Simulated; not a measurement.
# Atoms in HfPbO₃

HfPbO₃ in the cubic space group Pm3̄m; a = 4.166 Å. This is the relaxed structure, by PBE.

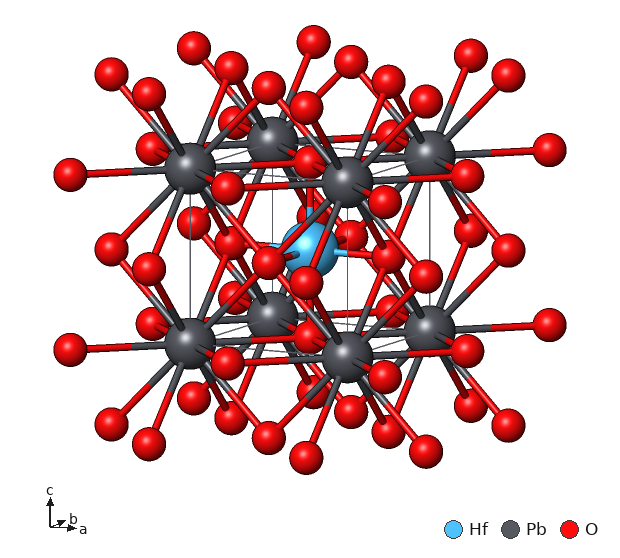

Thin lines mark the conventional cell. Atoms beyond the cell are drawn where they complete the neighbours of those inside.

## Exercises

1. By how many O atoms is Hf surrounded, and in which shape?
2. By how many O atoms is Pb surrounded, and in which shape?

## Answers

1. Six O, at the corners of a regular octahedron, 2.08 Å away.
2. Twelve O, at the corners of a regular cuboctahedron, 2.95 Å away.

The run (cell relaxation, PBE, HfPbO3, 5 atoms, k-mesh 6×6×6, cutoff 420 eV) took 3.9 s on 8 threads of Arm Neoverse V1, shared host.
